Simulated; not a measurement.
## HgS (Cinnabar): the PBE gap against the k mesh of the density

Wanted: the cheapest k mesh of the density that holds the PBE gap of HgS (Cinnabar).

Method: DFT, PBE, plane waves, PAW.

### 1. The structure

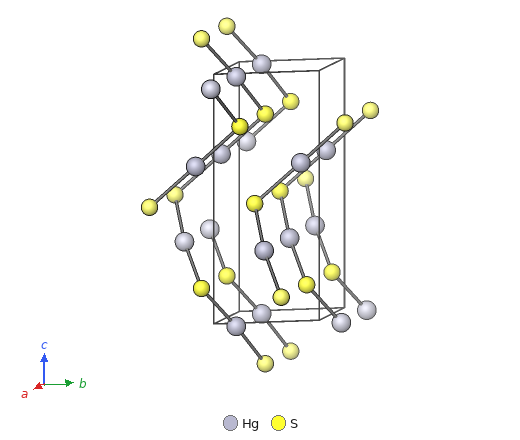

Start, viewed slightly off an axis; mercury light grey, sulfur yellow. 2×1×1 cells are drawn. Some periodic images of atoms are drawn too.

The cell and positions come from the Crystallography Open Database and are kept as given unless a step says otherwise. Spin-orbit coupling is left out unless a step names it. The default PAW set here is soft_2. Its files were made with PBE.

### 2. k mesh of the density: 3×3×2

The input, input.yaml:

```yaml
crystal:
  lattice:
    - [4.145, 0.0, 0.0]
    - [-2.0725, 3.5896752987, 0.0]
    - [0.0, 0.0, 9.496]
  atoms:
    - { symbol: Hg, position: [0.7198, 0.0, 0.6666666667] }
    - { symbol: Hg, position: [0.0, 0.7198, 0.3333333333] }
    - { symbol: Hg, position: [0.2802, 0.2802, 0.0] }
    - { symbol: S, position: [0.4889, 0.0, 0.1666666667] }
    - { symbol: S, position: [0.0, 0.4889, 0.8333333333] }
    - { symbol: S, position: [0.5111, 0.5111, 0.5] }
kpoints:
  mp_grid: { grid: [3, 3, 2] }
  band_path:
    path:
      - [0.0, 0.0, 0.0]
      - [0.5, 0.0, 0.0]
      - [0.33333333, 0.33333333, 0.0]
      - [0.0, 0.0, 0.5]
      - [0.5, 0.0, 0.5]
      - [0.33333333, 0.33333333, 0.5]
      - [0.0, 0.0, 0.3]
    npoints: 1
hamiltonian:
  xc: pbe
scf:
  occupations: { method: fixed }
  n_extra_bands: 6
output:
  eigenvalues: true
```

Command:

```sh
$ dft run input.yaml --threads 3 --pin off --max-ram 92160MiB --backend cuda --events-out ev --progress --plain --runs-dir out --devices 1 --max-vram 13GiB
```

Numbers of over 12 decimals in the logs are rounded to 6 here.

Log:

```text
scf.n_extra_bands = 6 over 39 filled bands (N_el = 78.0): the run solves 45 bands
GPUs: using 1 of 1 available (devices: 1).
Engine: dft, x86_64-unknown-linux-gnu
Pseudopotentials: kind: paw
Pseudopotential: Hg, paw, valence charge 20, recommended cutoff 420 eV (normal), Hg.paw
Pseudopotential: S, paw, valence charge 6, recommended cutoff 420 eV (normal), S.paw
Functional definition: PBE
  parameter kappa = 0.804
  parameter beta = 0.066725
  exchange = pbe_x(kappa = kappa, mu = beta*pi^2/3)
  correlation = pbe_c(beta = beta)
device memory: the entry about to start is reckoned to put 2.7 GiB on a device that reports 25.9 GiB free (of which the cap on the GPU budget leaves the run 13.0 GiB)
GPU FFT provider: cuFFT
GPU libraries: cuBLAS 13.8.2, cuFFT 12.4.0, cuSOLVER 12.3.4
Crystal: 6 atoms, lattice volume = 141.293 Å³
Basis set: ecut = 420 eV, 2683 PW (Γ)
Bands: 45, of which v1, the nominal top of the filled ones, is band 39 counted from 1 (38 counted from 0)
Symmetry: 6 space group operations
Space group: P3221 (ITA 154), of the structure as read, at distance tolerance 5.2e-5 Å
k-points: 6 of 18 (time reversal used)
Non-local potential: Hg, projectors of the file, l = 0: 3, l = 1: 2, l = 2: 2, l = 3: 1
Non-local potential: S, projectors of the file, l = 0: 2, l = 1: 2, l = 2: 2
PAW form: soft (Blöchl's): semilocal exchange-correlation on the pseudo side does not see the compensation charge
PAW one-centre angular grid: Hg, 590 points (default); XC on 64 Gauss nodes
PAW one-centre angular grid: S, 110 points (default); XC on 64 Gauss nodes
Initial density: superposition of atomic densities (neutral atoms: chi_scale 0, normalization atom), corrected by the library's trained network
Initial wavefunctions: pseudopotential atomic-orbital guess
GPU buffer pool allocated for 57600 grid points (all kernels)
GPU transforms: local potential and band sums: pruned to the plane-wave sphere, on 27×27×64
Functional: x = pbe(κ = 0.804, μ = 0.219515), c = pbe(β = 0.066725)
SCF iter   1: F=—  HF=-44147.156629 eV  |F-HF|=—  |Δ(HF+E_count)|=         —  Δρ=1.90e-3  dr2=5.38e-3  ethr=1.77e-3  ⟨swp⟩=5.2  Hψ=935  notcnv=0  defer=20
preconditioner: auto → Resta (q_TF=auto, 2.471 Å⁻¹)  ε∞=6.6  [insulator: Δε(μ)=1.446 eV  Ē_g=9.673 eV  n_scr=36 (ndim 8)  ℏωp=23.0 eV  f_vac=0.026  ε∞_Penn≈6.6]
SCF iter   2: F=—  HF=-44147.156490 eV  |F-HF|=—  |Δ(HF+E_count)|=   1.39e-4  Δρ=9.32e-4  dr2=1.10e-3  ethr=6.89e-6  ⟨swp⟩=2.2  Hψ=497  notcnv=0  defer=21
SCF iter   3: F=—  HF=-44147.157169 eV  |F-HF|=—  |Δ(HF+E_count)|=   6.79e-4  Δρ=2.11e-4  dr2=6.39e-5  ethr=1.41e-6  ⟨swp⟩=2.0  Hψ=433  notcnv=0  defer=21
SCF iter   4: F=—  HF=-44147.157916 eV  |F-HF|=—  |Δ(HF+E_count)|=   7.47e-4  Δρ=4.81e-5  dr2=3.48e-6  ethr=8.19e-8  ⟨swp⟩=2.0  Hψ=422  notcnv=0  defer=17
SCF iter   5: F=—  HF=-44147.157921 eV  |F-HF|=—  |Δ(HF+E_count)|=   4.59e-6  Δρ=1.78e-5  dr2=3.82e-7  ethr=4.46e-9  ⟨swp⟩=2.0  Hψ=415  notcnv=0  defer=17
SCF iter   6: F=-44147.157922 eV  HF=-44147.157922 eV  |F-HF|=3.31e-8  |Δ(HF+E_count)|=   5.62e-7  Δρ=4.55e-6  dr2=3.06e-8  ethr=1.28e-10  ⟨swp⟩=10.0  Hψ=947  notcnv=0
SCF 1 converged in 6 iterations: F = -44147.157922 eV  dr2 = 3.06e-8
[...]
device memory: the entry about to start is reckoned to put 2.0 GiB on a device that reports 25.9 GiB free (of which the cap on the GPU budget leaves the run 13.0 GiB)
NSCF: frozen V_eff on 7 k-points
SCF converged after 6 iterations
Free energy (F): -44147.157922 eV
Harris-Foulkes:  -44147.157922 eV  (|F-HF|=3.31e-8)
Internal energy: -44147.157922 eV  (E = F + TS)
E sigma→0 (E₀):  -44147.157922 eV
Fermi energy:    8.915425 eV
--- Per-component energies (eV) ---
  E_band       = -1423.099067
  E_kinetic    = 2131.642077
  E_local      = -9767.659146  (includes V_loc(G=0)·N_el)
  E_nonlocal   = 303.464976
  E_hartree    = 4147.913073
  E_xc         = -952.441354
  E_vxc        = -1048.945773  (∫ρ·V_xc dr)
  E_paw        = -31633.460405  (= ΣΔE_a)
  E_vpaw       = -1337.414597  (= ΣTr[D̂ρ^β])
  E_aug_tail   = 0.002792  (compensation charges beyond the density's cutoff)
  E_ewald      = -8376.619933
  E_smearing   = -0.000000  (= −TS)
  E_closure    = -0.000000  (closes the sum)
  Σ components = -44147.157922   (vs F -44147.157922, Δ=0.00e0)
--- Band table (eV; the first three rows and the last of 6) ---
  k-point 0: bands = [... 35 lower, 7.5353, 8.6000, 8.9154, 8.9154, 10.3531, 12.2954, 12.2954, 13.8370, ... 2 higher]
  k-point 1: bands = [... 35 lower, 7.6327, 8.8448, 8.9111, 8.9111, 11.2757, 11.2757, 11.9464, 13.7566, ... 2 higher]
  k-point 2: bands = [... 35 lower, 7.1514, 7.7033, 8.2944, 8.5105, 11.2552, 11.9701, 12.3934, 12.6341, ... 2 higher]
  k-point 5: bands = [... 35 lower, 6.9026, 6.9809, 6.9809, 8.3585, 11.6792, 12.3349, 12.3349, 13.8712, ... 2 higher]
```

The job ended after 4.8 s (1 × NVIDIA H100 80GB HBM3 (shared by 6 runs) with 3 threads of AMD EPYC 7R13 (Zen 3), shared host; peak memory 0.91 GiB).

Numbers from this step:

```
gap                  : 1.404 eV
valence top at       : k = (0.000, 0.000, 0.300)
conduction bottom at : Γ
least direct gap     : 1.438 eV
```

The gap is indirect, with the least direct gap 0.03 eV higher.

### 3. k mesh of the density: 6×6×2

input.yaml: that of step 2 with these lines changed.

```diff
@@ -13,3 +13,3 @@
 kpoints:
-  mp_grid: { grid: [3, 3, 2] }
+  mp_grid: { grid: [6, 6, 2] }
   band_path:
@@ -31 +31,5 @@
   eigenvalues: true
+  write_density: true
+  write_potential: true
+  elf: true
+  volumetric_format: npy
```

Log:

```text
[...]
GPUs: using 1 of 1 available (devices: 1).
[...]
GPU FFT provider: cuFFT
GPU libraries: cuBLAS 13.8.2, cuFFT 12.4.0, cuSOLVER 12.3.4
Crystal: 6 atoms, lattice volume = 141.293 Å³
Basis set: ecut = 420 eV, 2683 PW (Γ)
Bands: 45, of which v1, the nominal top of the filled ones, is band 39 counted from 1 (38 counted from 0)
[... 1 set-up line as in the run before ...]
[...]
--- Band table (eV; the first three rows and the last of 14) ---
  k-point 0: bands = [... 35 lower, 7.5245, 8.5769, 8.8963, 8.8963, 10.3439, 12.2862, 12.2862, 13.8297, ... 2 higher]
  k-point 1: bands = [... 35 lower, 7.6170, 8.8240, 8.8924, 8.8924, 11.2644, 11.2644, 11.9394, 13.7470, ... 2 higher]
  k-point 2: bands = [... 35 lower, 7.8145, 8.1465, 8.5328, 8.7850, 10.8532, 12.4508, 12.7858, 13.1972, ... 2 higher]
  k-point 13: bands = [... 35 lower, 6.8923, 6.9642, 6.9642, 8.3446, 11.6700, 12.3247, 12.3247, 13.8640, ... 2 higher]
[key lines of the parts left out:]
SCF converged after 6 iterations
Free energy (F): -44147.268770 eV
Fermi energy:    8.896250 eV
```

Wall time 2.8 s (1 × NVIDIA H100 80GB HBM3 (shared by 6 runs) with 3 threads); peak memory 0.93 GiB; 4 s of CPU time.

This step gave:

```
gap                  : 1.413 eV
valence top at       : k = (0.000, 0.000, 0.300)
conduction bottom at : Γ
least direct gap     : 1.448 eV
```

The gap is 1.413 eV, +0.009 eV from the run before at this level.

### 4. k mesh of the density: 6×6×4 (the default)

input.yaml, the sections that differ from step 3:

```yaml
kpoints:
  mp_grid: { grid: [6, 6, 4] }
  band_path:
    path:
      - [[0.0, 0.0, 0.0], [0.5, 0.0, 0.0], [0.33333333, 0.33333333, 0.0], [0.0, 0.0, 0.0], [0.0, 0.0, 0.5], [0.5, 0.0, 0.5], [0.33333333, 0.33333333, 0.5], [0.0, 0.0, 0.5]]
      - [[0.5, 0.0, 0.5], [0.5, 0.0, 0.0]]
      - [[0.33333333, 0.33333333, 0.5], [0.33333333, 0.33333333, 0.0]]
    npoints: 10
scf:
  occupations: { method: fermi_dirac, width: 0.02 }
  n_extra_bands: 6
# crystal, hamiltonian, output: as in step 3
```

Log:

```text
[...]
GPUs: using 1 of 1 available (devices: 1).
[...]
GPU FFT provider: cuFFT
GPU libraries: cuBLAS 13.8.2, cuFFT 12.4.0, cuSOLVER 12.3.4
Crystal: 6 atoms, lattice volume = 141.293 Å³
Basis set: ecut = 420 eV, 2683 PW (Γ)
Bands: 45, of which v1, the nominal top of the filled ones, is band 39 counted from 1 (38 counted from 0)
[... 1 set-up line as in the run before ...]
[...]
--- Band table (eV; the first three rows and the last of 24) ---
  k-point 0: bands = [... 35 lower, 7.5240, 8.5759, 8.8955, 8.8955, 10.3435, 12.2858, 12.2858, 13.8294, ... 2 higher]
  k-point 1: bands = [... 35 lower, 7.6520, 8.7262, 8.8456, 8.9295, 10.6051, 11.9650, 12.0886, 13.7231, ... 2 higher]
  k-point 2: bands = [... 35 lower, 7.6164, 8.8232, 8.8916, 8.8916, 11.2639, 11.2639, 11.9392, 13.7466, ... 2 higher]
  k-point 23: bands = [... 35 lower, 6.8919, 6.9634, 6.9634, 8.3438, 11.6695, 12.3242, 12.3242, 13.8637, ... 2 higher]
[key lines of the parts left out:]
SCF converged after 6 iterations
Free energy (F): -44147.272421 eV
Fermi energy:    9.648524 eV
```

Elapsed: 9.9 s, on 1 × NVIDIA H100 80GB HBM3 (shared by 6 runs) with 3 threads; peak memory 0.94 GiB.

Numbers from this step:

- gap: 1.414 eV
- valence top at: k = (0.000, 0.000, 0.300)
- conduction bottom at: Γ
- least direct gap: 1.448 eV

The gap is 1.414 eV, as in the run before at this level.

### 5. k mesh of the density: 12×12×4

input.yaml, the sections that differ from step 4:

```yaml
kpoints:
  mp_grid: { grid: [12, 12, 4] }
  band_path:
    path:
      - [0.0, 0.0, 0.0]
      - [0.5, 0.0, 0.0]
      - [0.33333333, 0.33333333, 0.0]
      - [0.0, 0.0, 0.5]
      - [0.5, 0.0, 0.5]
      - [0.33333333, 0.33333333, 0.5]
      - [0.0, 0.0, 0.3]
    npoints: 1
scf:
  occupations: { method: fixed }
  n_extra_bands: 6
# crystal, hamiltonian, output: as in step 4
```

Log:

```text
[...]
GPUs: using 1 of 1 available (devices: 1).
[...]
GPU FFT provider: cuFFT
GPU libraries: cuBLAS 13.8.2, cuFFT 12.4.0, cuSOLVER 12.3.4
Crystal: 6 atoms, lattice volume = 141.293 Å³
Basis set: ecut = 420 eV, 2683 PW (Γ)
Bands: 45, of which v1, the nominal top of the filled ones, is band 39 counted from 1 (38 counted from 0)
[... 1 set-up line as in the run before ...]
[...]
--- Band table (eV; the first three rows and the last of 69) ---
  k-point 0: bands = [... 35 lower, 7.5240, 8.5757, 8.8954, 8.8954, 10.3435, 12.2858, 12.2858, 13.8293, ... 2 higher]
  k-point 1: bands = [... 35 lower, 7.6520, 8.7261, 8.8456, 8.9295, 10.6051, 11.9649, 12.0886, 13.7230, ... 2 higher]
  k-point 2: bands = [... 35 lower, 7.6164, 8.8231, 8.8915, 8.8915, 11.2638, 11.2638, 11.9392, 13.7465, ... 2 higher]
  k-point 68: bands = [... 35 lower, 6.8920, 6.9633, 6.9633, 8.3436, 11.6695, 12.3242, 12.3242, 13.8637, ... 2 higher]
[key lines of the parts left out:]
SCF converged after 6 iterations
Free energy (F): -44147.272396 eV
Fermi energy:    8.929459 eV
```

The job ended after 11 s (1 × NVIDIA H100 80GB HBM3 (shared by 6 runs) with 3 threads; peak memory 1 GiB; 19 s of CPU time).

Numbers from this step:

```yaml
gap: 1.414 eV
valence_top_at: k = (0.000, 0.000, 0.300)
conduction_bottom_at: Γ
least_direct_gap: 1.448 eV
```

The gap is 1.414 eV, as in the run before at this level.

### 6. The series

Differences are against the last row; a negative gap means that bands overlap, and a run with a band path holds that path's time. Times are wall times on 1 × NVIDIA H100 80GB HBM3 (shared by 6 runs) with 3 threads of AMD EPYC 7R13 (Zen 3), shared host, good to a factor of about two.

| k mesh of the density | gap (eV) | direct gap (eV) | gap error (eV) | energy error (meV/atom) | irreducible k | time |
| --- | --- | --- | --- | --- | --- | --- |
| 3×3×2 | 1.404 | 1.438 | −0.010 | +19.1 | 6 | 4.8 s |
| 6×6×2 | 1.413 | 1.448 | −0.0004 | +0.6 | 14 | 2.8 s |
| 6×6×4 | 1.414 | 1.448 | −0.0001 | +0.0 | 24 | 9.9 s |
| 12×12×4 | 1.414 | 1.448 | +0.000 | +0.0 | 69 | 11 s |

### 7. Results

* 3×3×2: 1.404 eV
* 6×6×2: 1.413 eV
* 6×6×4: 1.414 eV
* 12×12×4: 1.414 eV

What this shows: The gap holds to 0.02 eV from 3×3×2 on, the cheapest setting tried. At 3×3×2 the gap is off by −0.010 eV and the energy by +19 meV/atom. The gap is read over the mesh and added points near the edges, so meshes differ mainly through the density and, for a hybrid, the exchange operator.

[Paths, hosts, dates, memory and timing lines, banners, echoed tables and standing remarks are left out of the program output.]

[Logs are printed without paths, hosts, clocks, repeated set-up lines and the standing remarks that a program may print on its own settings, such as how far it seeks lower states.]

[Runs of the session that timed out or met a known fault of the program may be left out.]

[Cells called generated may have been cut or substituted from an entry of the Crystallography Open Database or the Materials Project.]

[Hosts, paths, dates, database ids (printed as entryN), source tags and the programs' standing remarks are cut or masked in the printed files.]
